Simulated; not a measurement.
# Run report: PbS, field-gradient calculation

The run: field-gradient calculation of PbS (Fm-3m, 2 atoms in the cell). Method and program: DFT, PBE, paw_fr, spin-orbit coupling.

The structure derives from an entry of the Crystallography Open Database. Figures and captions count atoms from 1; the log counts them from 0 in places.

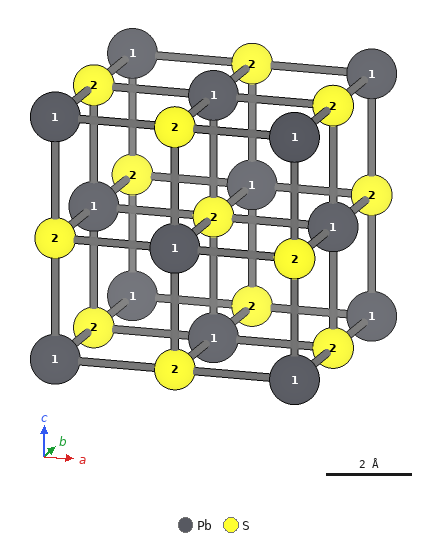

Figure 1. The structure as given in the input (ball-and-stick view of the cell 4 times as large as that of the calculation, set on its symmetry axes, seen slightly off an axis; atoms are numbered from 1 in the order of the input). Near neighbours in the crystal (not all of them lie inside the picture): Pb has 6 S at 2.97 Å; S has 6 Pb at 2.97 Å.

Input
```yaml
crystal:
  lattice:
    - [0.0, 2.96575, 2.96575]
    - [2.96575, 0.0, 2.96575]
    - [2.96575, 2.96575, 0.0]
  atoms:
    - { symbol: Pb, position: [0.0, 0.0, 0.0] }
    - { symbol: S, position: [0.5, 0.5, 0.5] }
kpoints:
  mp_grid: { grid: [8, 8, 8] }
scf:
  occupations: { method: fermi_dirac, width: 0.02 }
hamiltonian:
  xc: pbe
  pseudopotentials: { kind: paw_fr }
output:
  forces: true
  stress: true
  populations: true
  efg: { quadrupole_moments_barn: { S: -0.0694 }, contact_densities: true }
  write_density: true
  write_potential: true
  elf: true
  volumetric_format: npy
magnetization:
  noncollinear: true
  spin_orbit: true
```

Command:
```bash
dft run input.yaml --threads 1 --pin off --max-ram 3072MiB --backend cpu --events-out ev --progress --plain --runs-dir out
```

Output
```
Engine: dft, aarch64-unknown-linux-gnu
Pseudopotentials: kind: paw_fr
Pseudopotential: Pb, paw_fr, valence charge 14, recommended cutoff 420 eV (normal), Pb.paw#standard-fr
Pseudopotential: S, paw_fr, valence charge 6, recommended cutoff 420 eV (normal), S.paw#standard-fr
Functional definition: PBE
  parameter kappa = 0.804
  parameter beta = 0.06672455060314922
  exchange = pbe_x(kappa = kappa, mu = beta*pi^2/3)
  correlation = pbe_c(beta = beta)
non-collinear run that drives no moment, with spin-orbit: no starting moment large enough to seed its density (crystal.atoms[].spin), no starting occupations that ask for one, no magnetisation constraint and no magnetic field, so the semilocal B_xc is pinned to zero
Crystal: 2 atoms, lattice volume = 52.172 Å³
Basis set: ecut = 420 eV, 965 PW (Γ), exchange–correlation on 60×60×60 points (8 copies of the dense FFT grid, shifted against one another)
Bands: 28, of which v1, the nominal top of the filled ones, is band 20 counted from 1 (19 counted from 0)
Symmetry: 48 space group operations + 48 with time reversal
Magnetic group: BNS 225.117 (UNI 1619), of the structure as read, at distance tolerance 3.7e-5 Å
k-points: 29 of 512
Projection manifold: j_resolved (fully-relativistic pseudo-atomic orbitals)
Non-local potential: Pb, projectors of the file, l = 0: 2, l = 1: 4, l = 2: 4, l = 3: 4
Non-local potential: S, projectors of the file, l = 0: 2, l = 1: 4, l = 2: 4
PAW form: soft (Blöchl's): semilocal exchange-correlation on the pseudo side does not see the compensation charge
PAW one-centre angular grid: Pb, 590 points (default); XC on 96 Gauss nodes
PAW one-centre angular grid: S, 110 points (default); XC on 64 Gauss nodes
Initial density: superposition of atomic densities (chi_scale 0.1, normalization cell, long waves kept (reshape's long-wave potential 0.00 eV rms))
Initial wavefunctions: pseudopotential atomic-orbital guess
Functional: x = pbe(κ = 0.804, μ = 0.2195149727645171), c = pbe(β = 0.06672455060314922)
SCF iter   1: F=—  HF=-12848.281821 eV  |F-HF|=—  |Δ(HF+E_count)|=         —  Δρ=2.92e-2  dr2=9.79e-1  dr2_m=0.00e0 (ungated)  ethr=3.10e-3  |M|=0.00e0 ∫|m|=0.00e0 μB  |m|>n=0.0e0 m-floor=0.0e0 τ_xc=0.0e0  β_m=0.30  ⟨swp⟩=9.4  Hψ=2470  notcnv=0
preconditioner: auto → none  [insulator: Δε(μ)=0.319 eV  Ē_g=15.208 eV  σ=0.020 eV  W_gap=1.00  n_scr=14 (ndim 8)  ℏωp=23.0 eV  f_vac=0.000  D(μ)=0.00/eV (n_scr^D=0)  ε∞_Penn≈3.3]
SCF iter   2: F=—  HF=-12848.033693 eV  |F-HF|=—  |Δ(HF+E_count)|=   2.48e-1  Δρ=1.11e-2  dr2=7.07e-2  dr2_m=0.00e0 (ungated)  ethr=3.10e-3  |M|=0.00e0 ∫|m|=0.00e0 μB  |m|>n=0.0e0 m-floor=0.0e0 τ_xc=0.0e0  β_m=0.34  ⟨swp⟩=2.8  Hψ=709  notcnv=0  defer=66
preconditioner: auto → Kerker (q_TF=auto, 2.325 Å⁻¹)  [metal: Δε(μ)=0.044 eV  Ē_g=15.323 eV  σ=0.020 eV  W_gap=0.50  n_scr=14 (ndim 8)  ℏωp=23.0 eV  f_vac=0.000  D(μ)=0.29/eV (n_scr^D=0)]
spin=Noncollinear: Kerker preconditioning applied to the charge; magnetization (m_x, m_y, m_z) channels mix plain (no charge-response kernel on spin).
SCF iter   3: F=—  HF=-12848.030368 eV  |F-HF|=—  |Δ(HF+E_count)|=   3.32e-3  Δρ=7.78e-3  dr2=2.37e-2  dr2_m=0.00e0 (ungated)  ethr=3.54e-4  |M|=0.00e0 ∫|m|=0.00e0 μB  |m|>n=0.0e0 m-floor=0.0e0 τ_xc=0.0e0  β_m=0.67  ⟨swp⟩=2.2  Hψ=483  notcnv=0  defer=66
SCF iter   4: F=—  HF=-12848.034790 eV  |F-HF|=—  |Δ(HF+E_count)|=   4.42e-3  Δρ=1.00e-3  dr2=5.32e-4  dr2_m=0.00e0 (ungated)  ethr=1.18e-4  |M|=0.00e0 ∫|m|=0.00e0 μB  |m|>n=0.0e0 m-floor=0.0e0 τ_xc=0.0e0  β_m=0.84  ⟨swp⟩=3.0  Hψ=746  notcnv=0  defer=66
SCF iter   5: F=—  HF=-12848.035340 eV  |F-HF|=—  |Δ(HF+E_count)|=   5.49e-4  Δρ=3.11e-4  dr2=8.01e-5  dr2_m=0.00e0 (ungated)  ethr=2.66e-6  |M|=0.00e0 ∫|m|=0.00e0 μB  |m|>n=0.0e0 m-floor=0.0e0 τ_xc=0.0e0  β_m=0.92  ⟨swp⟩=2.7  Hψ=686  notcnv=0  defer=66
SCF iter   6: F=—  HF=-12848.035411 eV  |F-HF|=—  |Δ(HF+E_count)|=   7.11e-5  Δρ=1.25e-4  dr2=1.34e-5  dr2_m=0.00e0 (ungated)  ethr=4.01e-7  |M|=0.00e0 ∫|m|=0.00e0 μB  |m|>n=0.0e0 m-floor=0.0e0 τ_xc=0.0e0  β_m=0.96  ⟨swp⟩=2.2  Hψ=574  notcnv=0  defer=66
SCF iter   7: F=—  HF=-12848.035429 eV  |F-HF|=—  |Δ(HF+E_count)|=   1.88e-5  Δρ=2.92e-5  dr2=3.29e-7  dr2_m=0.00e0 (ungated)  ethr=6.70e-8  |M|=0.00e0 ∫|m|=0.00e0 μB  |m|>n=0.0e0 m-floor=0.0e0 τ_xc=0.0e0  β_m=0.98  ⟨swp⟩=3.0  Hψ=671  notcnv=0  defer=66
SCF iter   8: F=-12848.035430 eV  HF=-12848.035430 eV  |F-HF|=1.24e-8  |Δ(HF+E_count)|=   4.26e-7  Δρ=4.36e-6  dr2=6.55e-9  dr2_m=0.00e0 (ungated)  ethr=5.00e-10  |M|=0.00e0 ∫|m|=0.00e0 μB  |m|>n=0.0e0 m-floor=0.0e0 τ_xc=0.0e0  ⟨swp⟩=15.9  Hψ=3071  notcnv=0
SCF 1 converged in 8 iterations: F = -12848.035430 eV  dr2 = 6.55e-9
  greatest PAW one-centre occupation: 0.980 electrons in one spin orbital (limit 2), on the Pb atom at site 0 (counted from 0), in its partial waves of l = 2
SCF converged after 8 iterations
Magnetization: |M| = 0.0000 μB,  M = (+0.0000, +0.0000, +0.0000) μB
Absolute magnetization: 0.0000 μB (∫|m|)
  site 0: m = (+0.0000, +0.0000, +0.0000) μB, |m| = 0.0000 μB  (R = 1.22 Å)
  site 1: m = (+0.0000, +0.0000, +0.0000) μB, |m| = 0.0000 μB  (R = 1.22 Å)
Free energy (F): -12848.035430 eV
Harris-Foulkes:  -12848.035430 eV  (|F-HF|=1.24e-8)
Internal energy: -12848.035226 eV  (E = F + TS)
E sigma→0 (E₀):  -12848.035328 eV
Entropy (-TS):   -0.000204 eV (-0.102 meV/atom)
Fermi energy:    8.379441 eV
--- Per-component energies (eV) ---
  E_band       = -54.601751
  E_kinetic    = 394.217804
  E_local      = -1221.720193  (includes V_loc(G=0)·N_el)
  E_nonlocal   = 379.249243
  E_hartree    = 475.245935
  E_xc         = -318.429086
  E_vxc        = -220.476989  (∫ρ·V_xc dr)
  E_paw        = -11043.242577  (= ΣΔE_a)
  E_vpaw       = -336.363503  (= ΣTr[D̂ρ^β])
  E_aug_tail   = 0.000051  (compensation charges beyond the density's cutoff)
  E_ewald      = -1513.356403
  E_smearing   = -0.000204  (= −TS)
  E_closure    = -0.000000  (closes the sum)
  Σ components = -12848.035430   (vs F -12848.035430, Δ=0.00e0)
--- Forces (eV/Å), atoms counted from 1 ---
  atom   1  Pb     0.00000000    -0.00000000    -0.00000000
  atom   2  S      0.00000000    -0.00000000    -0.00000000
  max |Σ_I F_I| component: 1.25e-29 eV/Å
--- Stress (GPa, compression-positive) ---
        1.726976       0.000000       0.000000
       -0.000000       1.726976      -0.000000
       -0.000000       0.000000       1.726976
  P = ⅓ Tr σ = 1.7270 GPa (17.270 kbar)
--- PAW observables at the nuclei: V_zz in 10²¹ V/m², potentials from the cell's mean, atoms counted from 1 ---
  atom   1  Pb V_zz =    -0.000000   η = 0.0000   by run symmetry: forbidden
            electrostatic potential = -17583.829475 V   contact ρ = 16737660.937220 e/Å³
  atom   2  S  V_zz =    +0.000000   η = 0.0000   by run symmetry: forbidden   C_q = -0.0000 MHz
            electrostatic potential = -1636.482797 V   contact ρ = 19772.500788 e/Å³
--- Band table (eV; the first three rows and the last of 29) ---
  k-point 0: bands = ["-9.7891", "-9.7891", "-9.7891", "-9.7891", "-7.2314", "-7.2314", "-7.2225", "-7.2225", "-7.2225", "-7.2225", "-5.2050", "-5.2050", "2.4408", "2.4408", "5.9291", "5.9291", "6.2911", "6.2911", "6.2911", "6.2911", "11.8726", "11.8726", "14.3894", "14.3894", "14.3894", "14.3894", "15.0971", "15.0971"]
  k-point 1: bands = ["-9.7895", "-9.7895", "-9.7868", "-9.7868", "-7.2290", "-7.2290", "-7.2252", "-7.2252", "-7.2193", "-7.2193", "-5.0748", "-5.0748", "1.9817", "1.9817", "6.0488", "6.0488", "6.3247", "6.3247", "6.5751", "6.5751", "11.2508", "11.2508", "13.0728", "13.0728", "13.4598", "13.4598", "15.1055", "15.1055"]
  k-point 2: bands = ["-9.7904", "-9.7904", "-9.7815", "-9.7815", "-7.2386", "-7.2386", "-7.2166", "-7.2166", "-7.2116", "-7.2116", "-4.7148", "-4.7148", "1.0117", "1.0117", "6.2394", "6.2394", "6.4201", "6.4201", "7.2083", "7.2083", "10.0972", "10.0972", "11.5240", "11.5240", "12.1873", "12.1873", "15.2958", "15.2958"]
  k-point 28: bands = ["-9.7962", "-9.7962", "-9.7799", "-9.7799", "-7.3085", "-7.3085", "-7.2153", "-7.2153", "-7.1920", "-7.1920", "-3.5123", "-3.5123", "0.5725", "0.5725", "3.7669", "3.7669", "4.0949", "4.0949", "7.3621", "7.3621", "10.3384", "10.3384", "12.9312", "12.9312", "13.2185", "13.2185", "16.2457", "16.2457"]
--- Löwdin populations: 2 sites ---
  site symbol       q [e]
     0     Pb     13.5138
     1      S      6.4272
  spilling = 0.002949 (of n_electrons = 20.000000)
```

File populations.tsv
```
# site	symbol	l	j	q
# orbitals = lowdin
# n_electrons = 20.000000
# spilling = 0.002949
0	Pb	0_6S	0.5	1.928213
0	Pb	1_6P	0.5	0.641071
0	Pb	1_6P	1.5	0.947818
0	Pb	2_5D	1.5	3.998902
0	Pb	2_5D	2.5	5.997774
1	S	0_3S	0.5	1.792555
1	S	1_3P	0.5	1.568318
1	S	1_3P	1.5	3.066372
```

File rho_z.tsv
```
# z_ang	rho[e/angstrom^3]	m_x[e/angstrom^3]	m_y[e/angstrom^3]	m_z[e/angstrom^3]	m_norm[e/angstrom^3]
# format = dft-planar-average/11
# lattice	0.000000000	2.965750000	2.965750000
# lattice	2.965750000	0.000000000	2.965750000
# lattice	2.965750000	2.965750000	0.000000000
# sites	2
# site	82	0.000000000	0.000000000	0.000000000
# site	16	2.965750000	2.965750000	2.965750000
0.000000	7.562149e-1	0.000000e0	0.000000e0	0.000000e0	0.000000e0
0.139807	7.307531e-1	0.000000e0	0.000000e0	0.000000e0	0.000000e0
0.279614	6.618744e-1	0.000000e0	0.000000e0	0.000000e0	0.000000e0
0.419420	5.676620e-1	0.000000e0	0.000000e0	0.000000e0	0.000000e0
0.559227	4.680215e-1	0.000000e0	0.000000e0	0.000000e0	0.000000e0
0.699034	3.788686e-1	0.000000e0	0.000000e0	0.000000e0	0.000000e0
0.838841	3.106309e-1	0.000000e0	0.000000e0	0.000000e0	0.000000e0
0.978648	2.680053e-1	0.000000e0	0.000000e0	0.000000e0	0.000000e0
1.118454	2.496408e-1	0.000000e0	0.000000e0	0.000000e0	0.000000e0
1.258261	2.491989e-1	0.000000e0	0.000000e0	0.000000e0	0.000000e0
1.398068	2.581601e-1	0.000000e0	0.000000e0	0.000000e0	0.000000e0
1.537875	2.685698e-1	0.000000e0	0.000000e0	0.000000e0	0.000000e0
1.677682	2.749560e-1	0.000000e0	0.000000e0	0.000000e0	0.000000e0
1.817488	2.758478e-1	0.000000e0	0.000000e0	0.000000e0	0.000000e0
1.957295	2.737398e-1	0.000000e0	0.000000e0	0.000000e0	0.000000e0
2.097102	2.724512e-1	0.000000e0	0.000000e0	0.000000e0	0.000000e0
2.236909	2.737398e-1	0.000000e0	0.000000e0	0.000000e0	0.000000e0
2.376716	2.758478e-1	0.000000e0	0.000000e0	0.000000e0	0.000000e0
2.516522	2.749560e-1	0.000000e0	0.000000e0	0.000000e0	0.000000e0
2.656329	2.685698e-1	0.000000e0	0.000000e0	0.000000e0	0.000000e0
2.796136	2.581601e-1	0.000000e0	0.000000e0	0.000000e0	0.000000e0
2.935943	2.491989e-1	0.000000e0	0.000000e0	0.000000e0	0.000000e0
3.075750	2.496408e-1	0.000000e0	0.000000e0	0.000000e0	0.000000e0
3.215556	2.680053e-1	0.000000e0	0.000000e0	0.000000e0	0.000000e0
3.355363	3.106309e-1	0.000000e0	0.000000e0	0.000000e0	0.000000e0
3.495170	3.788686e-1	0.000000e0	0.000000e0	0.000000e0	0.000000e0
3.634977	4.680215e-1	0.000000e0	0.000000e0	0.000000e0	0.000000e0
3.774783	5.676620e-1	0.000000e0	0.000000e0	0.000000e0	0.000000e0
3.914590	6.618744e-1	0.000000e0	0.000000e0	0.000000e0	0.000000e0
4.054397	7.307531e-1	0.000000e0	0.000000e0	0.000000e0	0.000000e0
```

File v_z.tsv
```
# z_ang	v_es[eV]	v_tot[eV]	b_x[eV]	b_y[eV]	b_z[eV]
# format = dft-planar-average/11
# xc	pbe
# density_cutoff_ev	1680
# datasets	Pb=:simpson_from_first_knot:soft	S=:simpson_from_first_knot:soft
# lattice	0.000000000	2.965750000	2.965750000
# lattice	2.965750000	0.000000000	2.965750000
# lattice	2.965750000	2.965750000	0.000000000
# sites	2
# site	82	0.000000000	0.000000000	0.000000000
# site	16	2.965750000	2.965750000	2.965750000
0.000000	1.309570e0	-9.244356e0	0.000000e0	0.000000e0	0.000000e0
0.139807	1.369954e0	-9.146145e0	0.000000e0	0.000000e0	0.000000e0
0.279614	1.569455e0	-8.832197e0	0.000000e0	0.000000e0	0.000000e0
0.419420	1.956778e0	-8.260448e0	0.000000e0	0.000000e0	0.000000e0
0.559227	2.586168e0	-7.395815e0	0.000000e0	0.000000e0	0.000000e0
0.699034	3.487361e0	-6.241714e0	0.000000e0	0.000000e0	0.000000e0
0.838841	4.614436e0	-4.891989e0	0.000000e0	0.000000e0	0.000000e0
0.978648	5.780336e0	-3.570464e0	0.000000e0	0.000000e0	0.000000e0
1.118454	6.621259e0	-2.645440e0	0.000000e0	0.000000e0	0.000000e0
1.258261	6.827952e0	-2.406479e0	0.000000e0	0.000000e0	0.000000e0
1.398068	6.449158e0	-2.792679e0	0.000000e0	0.000000e0	0.000000e0
1.537875	5.881552e0	-3.427429e0	0.000000e0	0.000000e0	0.000000e0
1.677682	5.452986e0	-3.991561e0	0.000000e0	0.000000e0	0.000000e0
1.817488	5.208245e0	-4.393438e0	0.000000e0	0.000000e0	0.000000e0
1.957295	5.096180e0	-4.622436e0	0.000000e0	0.000000e0	0.000000e0
2.097102	5.064160e0	-4.696692e0	0.000000e0	0.000000e0	0.000000e0
2.236909	5.096180e0	-4.622436e0	0.000000e0	0.000000e0	0.000000e0
2.376716	5.208245e0	-4.393438e0	0.000000e0	0.000000e0	0.000000e0
2.516522	5.452986e0	-3.991561e0	0.000000e0	0.000000e0	0.000000e0
2.656329	5.881552e0	-3.427429e0	0.000000e0	0.000000e0	0.000000e0
2.796136	6.449158e0	-2.792679e0	0.000000e0	0.000000e0	0.000000e0
2.935943	6.827952e0	-2.406479e0	0.000000e0	0.000000e0	0.000000e0
3.075750	6.621259e0	-2.645440e0	0.000000e0	0.000000e0	0.000000e0
3.215556	5.780336e0	-3.570464e0	0.000000e0	0.000000e0	0.000000e0
3.355363	4.614436e0	-4.891989e0	0.000000e0	0.000000e0	0.000000e0
3.495170	3.487361e0	-6.241714e0	0.000000e0	0.000000e0	0.000000e0
3.634977	2.586168e0	-7.395815e0	0.000000e0	0.000000e0	0.000000e0
3.774783	1.956778e0	-8.260448e0	0.000000e0	0.000000e0	0.000000e0
3.914590	1.569455e0	-8.832197e0	0.000000e0	0.000000e0	0.000000e0
4.054397	1.369954e0	-9.146145e0	0.000000e0	0.000000e0	0.000000e0
```

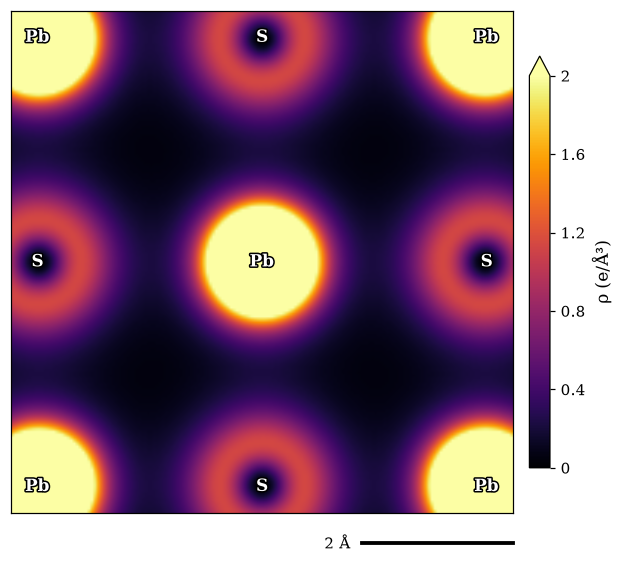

Figure 2. Valence charge density (pseudo) on the (001) plane of the conventional cell. Atoms in the plane: Pb and S. Pb–S (2.97 Å): ρ is about 0.22 e/Å³ halfway. Away from the nuclei the density in this plane falls to 0.05 e/Å³ at its lowest. The fields are those of the smooth PAW valence density.

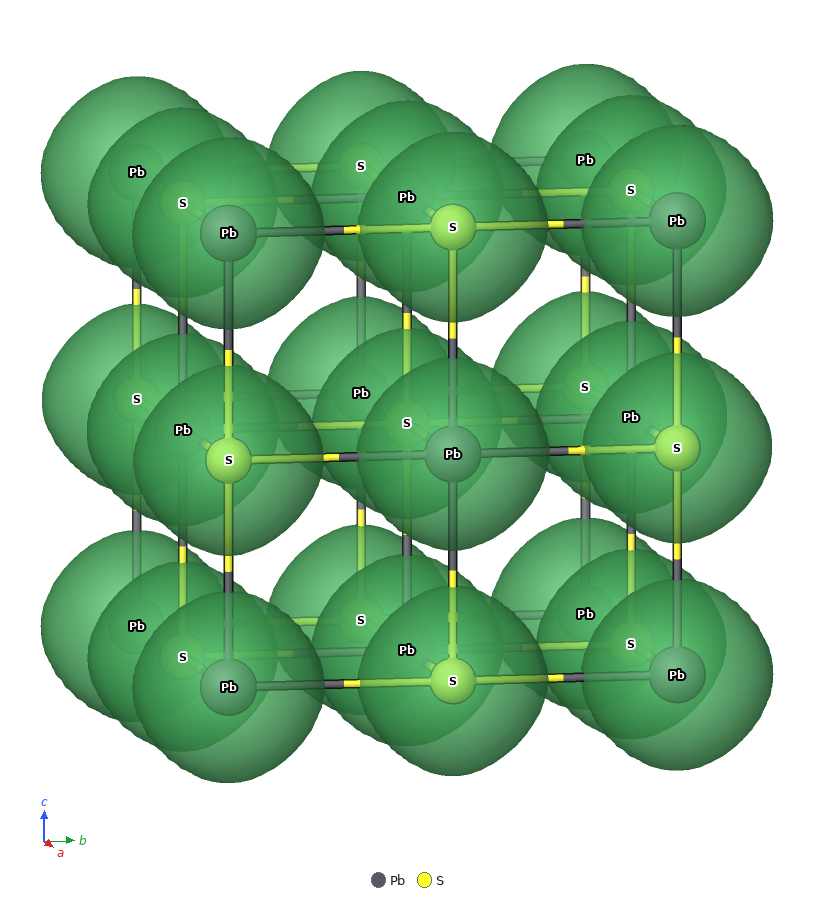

Figure 3. Isosurface of the valence pseudo-density at 0.3 e/Å³ (green), seen slightly off an axis. Sticks mark near contacts. The outline is the cell set on symmetry axes. At this value the density breaks into separate islands; it holds about 80 % of the electrons treated as valence (semicore included). It is pinched off along the Pb–S (2.97 Å) contacts. On the grid the lowest density along these lines, outside the cores, is 0.22 e/Å³ (Pb–S, 2.97 Å).

Summary

| quantity | value |
| --- | --- |
| outcome | converged |
| space group (tolerance 0.01 Å) | Fm-3m (225) |
| electrons treated | 20 |
| free energy | −12848.0354 eV |
| Fermi energy | 8.379 eV |
| net moment of the cell | 0.00 μB |
| integrated absolute moment | 0.00 μB |
| pressure | 1.73 GPa |
| field gradient V_zz (10²¹ V/m²) | zero at all sites |
| largest force (length of the vector) | under 0.001 eV/Å |
| hardware | 1 thread of Arm Neoverse V2, 112 GiB of memory available, shared host |
| wall time | 15 s |
| peak memory | 0.61 GiB |

Remarks

Settings chosen away from the usual ones: hamiltonian.pseudopotentials = {"kind": "paw_fr"}, magnetization = {"noncollinear": true, "spin_orbit": true}.
